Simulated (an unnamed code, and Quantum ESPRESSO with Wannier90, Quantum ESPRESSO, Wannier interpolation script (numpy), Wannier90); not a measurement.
## NbW: Hall conductivities by two programs

The same cell of NbW goes through two programs. Which numbers are robust?

Method: PBE, plane waves, spinors with spin–orbit coupling; Wannier interpolation, in the unnamed code, and Quantum ESPRESSO with Wannier90.

## 1. Starting point

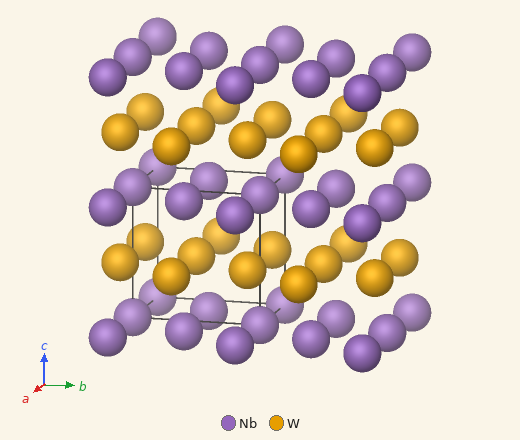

Start, viewed slightly off an axis; niobium purple, tungsten orange. 2×2×2 cells are drawn. This picture shows the conventional cell, with its axes. Some periodic images of atoms are drawn too.

The cell is taken from the Materials Project. The cell comes from a database of computed structures and need not be a phase that has been made.

## 2. Self-consistent run, the unnamed code

Without spin–orbit coupling the spin Hall conductivity of a non-magnetic crystal vanishes, so the run uses two-component states. It also sets the energy scale for the windows of the Wannier step. A path through the zone is solved too, as a test for the model.

input.yaml

```yaml
crystal:
  lattice:
    - [1.61742925, -2.2736268592, 0.0]
    - [1.61742925, 2.2736268592, 0.0]
    - [0.0, 0.0, 4.5984946638]
  atoms:
    - { symbol: Nb, position: [0.0, 0.0, 0.0] }
    - { symbol: W, position: [0.5, 0.5, 0.5] }
kpoints:
  mp_grid: { grid: [8, 8, 5] }
  band_path:
    path:
      - [0.0, 0.0, 0.0]
      - [-0.5, 0.5, 0.0]
      - [-0.3765179691, 0.6234820309, 0.0]
      - [0.3765179691, 0.3765179691, 0.0]
      - [0.0, 0.0, 0.0]
      - [0.0, 0.0, 0.5]
    npoints: 15
scf:
  occupations: { method: fermi_dirac, width: 0.05 }
  n_extra_bands: 27
  max_iter: 120
  lower_state_search: "off"
hamiltonian:
  xc: pbe
  pseudopotentials: { kind: paw_fr, paw: { folder: soft_1 } }
magnetization:
  noncollinear: true
  spin_orbit: true
output:
  write_bands: true
  eigenvalues: true
checkpoint:
  write: ck
```

Launch:

```bash
dft run input.yaml --threads 4 --pin off --max-ram 9216MiB --backend cpu --events-out ev --progress --plain --runs-dir out
```

Numbers of over 12 decimals in the logs are rounded to 6 here.

The program printed:

```text
scf.n_extra_bands = 27 over 27 filled bands (N_el = 27.0): the run solves 54 bands
Engine: dft, aarch64-unknown-linux-gnu
Pseudopotentials: kind: paw_fr
Pseudopotential: Nb, paw, valence charge 13, recommended cutoff 420 eV (normal), soft_1/Nb.paw
Pseudopotential: W, paw, valence charge 14, recommended cutoff 420 eV (normal), soft_1/W.paw
Functional definition: PBE
  parameter kappa = 0.804
[...]
k-point 0: bands = [... 23 lower, 19.4603, 19.5102, 19.5102, 19.7963, 19.7963, 21.3838, 21.3838, 22.5247, ... 23 higher]
  k-point 1: bands = [... 23 lower, 19.2705, 19.4628, 19.4628, 20.1065, 20.1065, 20.3777, 20.3777, 22.3139, ... 23 higher]
  k-point 2: bands = [... 23 lower, 18.7961, 18.9121, 18.9121, 19.3070, 19.3070, 21.2521, 21.2521, 21.9920, ... 23 higher]
  k-point 62: bands = [... 23 lower, 18.1085, 19.0987, 19.0987, 20.6594, 20.6594, 21.1678, 21.1678, 21.8379, ... 23 higher]
[key lines of the parts left out:]
SCF converged after 9 iterations
Magnetization: |M| = 0.0000 μB,  M = (+0.0000, +0.0000, +0.0000) μB
Free energy (F): -14964.008154 eV
Fermi energy:    19.671905 eV
```

Wall time 9.1 s (4 threads of Arm Neoverse V2, shared host); peak memory 0.56 GiB; 35 s of CPU time.

This step gave:

| Property | Result |
| --- | --- |
| Fermi energy | 19.67 eV |

The run, held to time reversal, converged; its Fermi energy lies at 19.67 eV on this program's zero.

## 3. The Wannier set

The dense sums are done on a tight-binding model made from this coarse mesh. The frozen window covers the Fermi energy, where the model has to be best; the outer window reaches high to give the trial orbitals states to project on.

Trial orbitals: Nb 5s, Nb 5p, Nb 4d, W 6s, W 6p and W 5d (36 spinor functions). The windows are counted from the Fermi energy of the run before: outer to 37.8 eV above it, frozen to 3.0 eV.

input.yaml, the sections that differ from step 2:

```yaml
kpoints:
  mp_grid: { grid: [8, 8, 5] }
checkpoint:
  read: ck
output:
  wannier:
    kmesh: [5, 5, 3]
    projections:
      - { species: Nb, l: s, shell: 5 }
      - { species: Nb, l: p, shell: 5 }
      - { species: Nb, l: d, shell: 4 }
      - { species: W, l: s, shell: 6 }
      - { species: W, l: p, shell: 6 }
      - { species: W, l: d, shell: 5 }
    seedname: w
    disentanglement: { window: [11.93, 57.43], frozen_window: [11.93, 22.67] }
# crystal, scf, hamiltonian, magnetization: as in step 2
```

The program printed:

```text
Nb: the file doesn't list 5p, so it is added from the neutral free atom; the dataset's partial waves leave at most 2.8e-3 of an orbital's norm unspanned inside its sphere
W: the file doesn't list 6p, so it is added from the neutral free atom; the dataset's partial waves leave at most 2.2e-3 of an orbital's norm unspanned inside its sphere
[...]
Crystal: 2 atoms, lattice volume = 33.821 Å³
[...]
k-point 0: bands = [... 23 lower, 19.4603, 19.5102, 19.5102, 19.7963, 19.7963, 21.3838, 21.3838, 22.5247, ... 23 higher]
  k-point 1: bands = [... 23 lower, 19.2705, 19.4628, 19.4628, 20.1065, 20.1065, 20.3776, 20.3776, 22.3139, ... 23 higher]
  k-point 2: bands = [... 23 lower, 18.7961, 18.9121, 18.9121, 19.3070, 19.3070, 21.2521, 21.2521, 21.9920, ... 23 higher]
  k-point 62: bands = [... 23 lower, 18.1085, 19.0987, 19.0987, 20.6594, 20.6594, 21.1678, 21.1678, 21.8379, ... 23 higher]
[key lines of the parts left out:]
SCF converged after 3 iterations
Magnetization: |M| = 0.0000 μB,  M = (+0.0000, +0.0000, +0.0000) μB
Free energy (F): -14964.008154 eV
Fermi energy:    19.671898 eV
```

Wall time 24 s (4 threads); peak memory 0.78 GiB.

The run wrote the overlaps, projections and energies for the next step.

## 4. Berry-phase sums

Now the model is summed over the zone. Several meshes show the convergence; the finer ones use the symmetry of the state to skip equivalent points.

A script picks the subspace from the projections, lowers the spread by a short descent, and takes spin and orbital operators from the orthonormalised projections. Pairs of states closer than 0.02 eV are damped in the spin and orbital sums (the key broadening serves the optics alone). Meshes are rounded to multiples of the Wannier mesh, and the results are averaged over the point group, which imposes its zeros and equalities. The tops of the windows are set anew from the energies on the Wannier mesh. The key l_leaves_out drops the listed p shells from the orbital operator. 

berry.in

```
seed = w
model = projections
fermi_energy = 19.67190
temperature = 100
threads = 4
electrons = 11
meshes = 25 25 15  50 50 30  80 80 48
reduce_mesh = true
outer_window = 11.93 56.08
frozen_window = 11.93 22.67
subspace_iterations = 15
spread_steps = 150
start = atomic
l_leaves_out = 2 5  # p shells of the metals
broadening = 0.1
bands_file = bands.tsv
path = 0 0 0  -0.5 0.5 0  -0.37651797 0.62348203 0  0.37651797 0.37651797 0  0 0 0  0 0 0.5
check_window = 1.5
```

Launch:

```bash
python berry.py berry.in
```

The program printed:

```text
Wannier interpolation of Berry-phase quantities

 bands 86, functions 36, k-points 75 (5 5 3), neighbours 8
 states in the outer window: 60 to 68; frozen: 10 to 18
 subspace: Omega_I = 36.0095 A^2 after 15 iterations; least singular value of the projections 3.53e-02; spread descent 150 steps; share on the trial orbitals 0.9866
 total spread 43.7835 A^2
   n      centre (A)                     spread (A^2)
   1   -0.8745    0.0000    0.0007     1.3408
   2    0.0011   -0.6239   -0.6212     1.3590
   3    0.0009   -0.6238   -0.6270     1.3585
   4   -0.0005   -0.6306    0.6186     1.3593
   5    0.8739    0.0006    0.0014     1.3402
   6    0.8754    0.0002    0.0004     1.3391
[...]
sums are averaged over 16 operations of the point group (8 with time reversal)
 Fermi level of the model for 11 electrons at 100 K: 19.6444 eV (-28 meV from the typed one)

 bands on the path within 1.5 eV of the Fermi level: miss against the run's own, r.m.s. 28.6 meV, largest 119 meV (711 levels)
 model ready after 24 s

 anomalous Hall conductivity at the Fermi level (S/cm)
   mesh            T = 0: yz          zx          xy    |  T: yz          zx          xy       seconds   points summed
   25   25   15          0.0         0.0         0.0  |         0.0         0.0         0.0       6.4      9375
   50   50   30          0.0         0.0         0.0  |         0.0         0.0         0.0       9.3     13950
   80   80   48          0.0         0.0         0.0  |         0.0         0.0         0.0      32.3     49275
 mesh 25 25 15: spin Hall z:xy x:yz y:zx    -616.3    -662.3    -730.4; orbital    4229.1    4340.2    4191.7; Nernst   0.000   0.000   0.000
 mesh 50 50 30: spin Hall z:xy x:yz y:zx    -616.2    -665.6    -736.6; orbital    4229.3    4363.0    4206.7; Nernst   0.000   0.000   0.000
 mesh 80 80 48: spin Hall z:xy x:yz y:zx    -608.7    -682.8    -733.0; orbital    4228.7    4355.4    4207.3; Nernst   0.000   0.000   0.000
 largest part removed by the averaging on the shifted mesh 25 25 15 (noise of model and mesh): ahc 8, shc 23, ohc 24

 at the Fermi level, T = 100 K: states below 11.000, density of states 1.183 /eV a cell
[...]
plasma energies xx yy zz (eV):    7.736    7.571    7.686
[...]
spin Hall conductivity ((hbar/e) S/cm); rows current, columns field
   x         0.0        0.0        0.0
             0.0        0.0     -682.8
             0.0      606.1        0.0
   y         0.0        0.0      775.6
             0.0        0.0        0.0
          -733.0        0.0        0.0
   z         0.0     -608.7        0.0
           692.7        0.0        0.0
             0.0        0.0        0.0
 orbital (atom-centred) Hall conductivity ((hbar/e) S/cm); rows current, columns field
   x         0.0        0.0        0.0
             0.0        0.0     4355.4
             0.0    -4481.9        0.0
   y         0.0        0.0    -4228.5
             0.0        0.0        0.0
          4207.3        0.0        0.0
   z         0.0     4228.7        0.0
         -4362.4        0.0        0.0
             0.0        0.0        0.0
[...]
done after 71 s
```

It took 72 s on 4 threads; peak memory 0.44 GiB; 3.8 min of CPU time.

Counting electrons on the dense mesh moves the Fermi energy by -28 meV from the typed one; the mesh and smearing of the self-consistent run and the miss of the model all enter. All sums of the script use the moved value.

The model follows the run's bands within 1.5 eV of the Fermi energy to 29 meV r.m.s. and 119 meV at worst, inside the 50 and 400 meV that were set as limits.

On the meshes from coarse to fine the spin Hall component z:xy at 100 K reads -616, -616 and -609 (hbar/e) S/cm. The last step changes it by about 1 %, so at the Fermi energy the sum has settled for this model.

T = 100 K, mesh [80, 80, 48]. Table of spin Hall conductivity by shift of the Fermi energy, zero at the neutral filling; values in (hbar/e) S/cm:

```
shift of the Fermi energy (eV)   z:xy  x:yz   y:zx
                          -1.4   -927  -281   -393
                          -1.2  -1159  -654   -800
                          -1.0   -442  -659   -669
                          -0.8   -147  -504    104
                          -0.6   -452  -739   87.9
                          -0.4   -365  -187  -17.7
                          -0.2   -487  -294   -371
                           0.0   -609  -683   -733
                           0.2   -794  -739   -938
                           0.4   -572  -575   -805
                           0.6   -518  -398   -565
                           0.8   -529  -431   -673
                           1.0   -416  -420   -752
                           1.2   -268  -396   -639
                           1.4    246  -244   -535
```

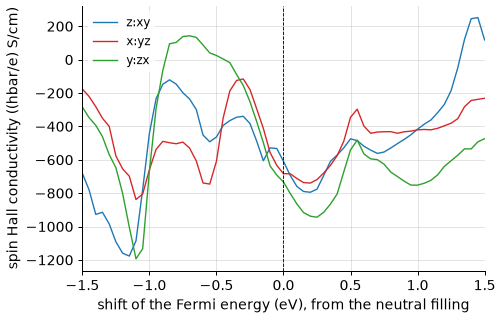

Spin Hall conductivity against shift of the Fermi energy.

## 5. The state with spin–orbit coupling, Quantum ESPRESSO

The second program starts from the same cell.

scf.in

```
&control
  calculation = 'scf', prefix = 'w', outdir = './tmp', pseudo_dir = './pseudo'
/
&system
  ibrav = 0, nat = 2, ntyp = 2
  ecutwfc = 70
  occupations = 'smearing', smearing = 'fd', degauss = 0.003675
  nbnd = 55
  noncolin = .true., lspinorb = .true.
/
&electrons
  conv_thr = 1e-09, mixing_beta = 0.4, mixing_mode = 'plain', electron_maxstep = 100
/
CELL_PARAMETERS angstrom
 1.61742925 -2.27362686 0.00000000
 1.61742925 2.27362686 0.00000000
 0.00000000 0.00000000 4.59849466
ATOMIC_SPECIES
 Nb 1.0 Nb.upf
 W 1.0 W.upf
ATOMIC_POSITIONS crystal
 Nb 0.00000000 0.00000000 0.00000000
 W 0.50000000 0.50000000 0.50000000
K_POINTS automatic
 8 8 5 0 0 0
```

Launch:

```bash
OMP_NUM_THREADS=1 mpirun -n 4 pw.x -nk 4 -in scf.in > scf.out
```

The program printed:

```text
[excerpt: banner, timings and solver notes left out]
Program PWSCF v.7.5 starts
     bravais-lattice index     =            0
     lattice parameter (alat)  =       5.2728  a.u.
     unit-cell volume          =     228.2374 (a.u.)^3
     number of atoms/cell      =            2
     number of atomic types    =            2
     number of electrons       =        27.00
     number of Kohn-Sham states=           55
[...]
Called by electrons:
     Called by c_bands:
     Called by *egterg:
     Called by h_psi:
     General routines
     Parallel routines
=------------------------------------------------------------------------------=
   JOB DONE.
=------------------------------------------------------------------------------=
=------------------------------------------------------------------------------=
   JOB DONE.
=------------------------------------------------------------------------------=
[key lines of the parts left out:]
!    total energy              =    -276.57996821 Ry
the Fermi energy is    19.8398 ev
convergence has been achieved in   9 iterations
```

Read from the output:

```yaml
fermi_energy: 19.84 eV
```

The run, held to time reversal, converged; its Fermi energy lies at 19.84 eV on this program's zero.

## 6. States on the Wannier mesh

This interface needs every point of a uniform mesh, without symmetry, and many empty states for the outer window.

nscf.in

```
&control
  calculation = 'nscf', prefix = 'w', outdir = './tmp', pseudo_dir = './pseudo', verbosity = 'low'
/
&system
  ibrav = 0, nat = 2, ntyp = 2
  ecutwfc = 70
  occupations = 'smearing', smearing = 'fd', degauss = 0.003675
  nbnd = 90
  noncolin = .true., lspinorb = .true.
  nosym = .true., noinv = .true.
/
&electrons
  conv_thr = 1e-09, mixing_beta = 0.4, mixing_mode = 'plain', electron_maxstep = 100, diago_full_acc = .true.
/
CELL_PARAMETERS angstrom
 1.61742925 -2.27362686 0.00000000
 1.61742925 2.27362686 0.00000000
 0.00000000 0.00000000 4.59849466
ATOMIC_SPECIES
 Nb 1.0 Nb.upf
 W 1.0 W.upf
ATOMIC_POSITIONS crystal
 Nb 0.00000000 0.00000000 0.00000000
 W 0.50000000 0.50000000 0.50000000
K_POINTS crystal
75
 0.0000000000 0.0000000000 0.0000000000 0.01333333
 0.0000000000 0.0000000000 0.3333333333 0.01333333
 0.0000000000 0.0000000000 0.6666666667 0.01333333
 ... (the rest of the uniform mesh)
```

Launch:

```bash
OMP_NUM_THREADS=1 mpirun -n 4 pw.x -nk 4 -in nscf.in > nscf.out
```

The program printed:

```text
[excerpt: banner, timings and solver notes left out]
[banner, memory and clock lines left out]
     bravais-lattice index     =            0
     lattice parameter (alat)  =       5.2728  a.u.
     unit-cell volume          =     228.2374 (a.u.)^3
     number of atoms/cell      =            2
     number of atomic types    =            2
     number of electrons       =        27.00
     number of Kohn-Sham states=           90
     kinetic-energy cutoff     =      70.0000  Ry
     charge density cutoff     =     280.0000  Ry
[...]
42.9171  42.9171  44.5873  44.5873  46.9542  46.9542  47.4245  47.4245
    48.0438  48.0438  48.6079  48.6079  49.6262  49.6262  51.5444  51.5444
    52.6103  52.6103  53.3675  53.3675  53.8196  53.8196  54.2170  54.2170
    58.3594  58.3594  58.7373  58.7373  59.9804  59.9804  60.6182  60.6182
    61.8112  61.8112
     the Fermi energy is    19.8041 ev
     (compare with:    19.8398 eV, computed in scf)
     XML data file, pseudopotentials, collected wavefunctions
```

## 7. The interface to Wannier90

Overlaps between neighbouring points give spreads and the position operator; the spin matrices serve the spin current.

pw2wan.in

```
&inputpp
  outdir = './tmp', prefix = 'w', seedname = 'w'
  write_mmn = .true., write_amn = .true., write_spn = .true., spn_formatted = .true.
/
```

Launch:

```bash
OMP_NUM_THREADS=1 mpirun -n 4 pw2wannier90.x -in pw2wan.in > pw2wannier90.out
```

The program printed:

```text
[excerpt: banner, timings and solver notes left out]
[banner, memory and clock lines left out]
     Reading nscf_save data
     ./tmp/w.save/
     IMPORTANT: XC functional enforced from input :
     Exchange-correlation= PBE
                           (   1   4   3   4   0   0   0)
     Any further DFT definition will be discarded
     Please, verify this is what you really want
     Reading collected, re-writing distributed wavefunctions
      Spin CASE ( non-collinear )
  Wannier mode is: standalone
  -----------------
  *** Reading nnkp
  -----------------
[...]
0.000000    0.000000    0.000000  1  1  1    1.000000
[... cut ...]
  *** Compute  A projections
  Number of local k points =       75
  AMN calculated
  ---------------
  *** Compute  M
  ---------------
  Number of local k points =       75
  MMN calculated
  ------------------
  *** Compute  Spin
  ------------------
  Number of local k points =       75
  SPIN calculated
  *** Orbital terms are not computed
  *** SHC terms are not computed
  ----------------
  *** Write bands
  ----------------
  *** Plot info is not printed
  *** Parity info is not printed
  ------------
  *** Stop pp
  ------------
     Internal routines:
     Internal routines:
```

Hardware: 4 MPI ranks.

## 8. Wannier90

Wannier90 first disentangles the subspace, then fixes the gauge.

w.win

```
num_wann = 36
num_bands = 74
exclude_bands = 1-16
dis_win_max = 60.29
dis_froz_max = 22.84
dis_num_iter = 200
dis_conv_tol = 1e-7
dis_mix_ratio = 0.8
num_iter = 200
conv_tol = 1e-6
conv_window = 4
num_print_cycles = 50
guiding_centres = true
spinors = true
spn_formatted = true
write_u_matrices = true
begin projections
f=0.000000,0.000000,0.000000:s;p;d
f=0.500000,0.500000,0.500000:s;p;d
end projections
begin unit_cell_cart
ang
 1.61742925 -2.27362686 0.00000000
 1.61742925 2.27362686 0.00000000
 0.00000000 0.00000000 4.59849466
end unit_cell_cart
begin atoms_frac
Nb 0.00000000 0.00000000 0.00000000
W 0.50000000 0.50000000 0.50000000
end atoms_frac
mp_grid = 5 5 3
begin kpoints
 0.0000000000 0.0000000000 0.0000000000
 0.0000000000 0.0000000000 0.3333333333
 0.0000000000 0.0000000000 0.6666666667
 ... (the rest of the uniform mesh)
end kpoints
```

Launch:

```bash
OMP_NUM_THREADS=1 mpirun -n 4 wannier90.x w > wannier90.out
```

The program printed:

```text
[excerpt: banners, tables of k-points and intermediate centres left out]
                                    SYSTEM
                                    ------
                              Lattice Vectors (Ang)
                    a_1     1.617429  -2.273627   0.000000
                    a_2     1.617429   2.273627   0.000000
                    a_3     0.000000   0.000000   4.598495
                   Unit Cell Volume:      33.82129  (Ang^3)
                        Reciprocal-Space Vectors (Ang^-1)
                    b_1     1.942337  -1.381754   0.000000
[...]
 All done: wannier90 exiting
```

Wannier90's subspace iteration was stopped at its cap, which is common practice; the check of the interpolation is the first test of the model.

Read from the output:

```
gauge-invariant spread : 34.01 Å²
diagonal spread        : 0.01010 Å²
off-diagonal spread    : 6.327 Å²
total spread           : 40.35 Å²
```

Interpolated by postw90 (geninterp) along a path through the zone, the model misses the run's bands near the Fermi energy by 30 meV r.m.s. (138 meV at most).

(Part 1 of 2 ends here.)

[Logs and program files are shortened in this print: banners, set-up blocks, solver, clock and traceback lines can be left out without a mark of their own.]

[Logs are printed without paths, hosts, clocks, repeated set-up lines and the standing remarks that a program may print on its own settings, such as how far it seeks lower states.]

[Hosts, paths, dates, database ids (printed as entryN), source tags and the programs' standing remarks are cut or masked in the printed files.]

[Where a cell is said to come from a database of computed structures, the database is the Materials Project.]

[Lattice constants of own cells that a recipe calls measured were typed without a cited source.]
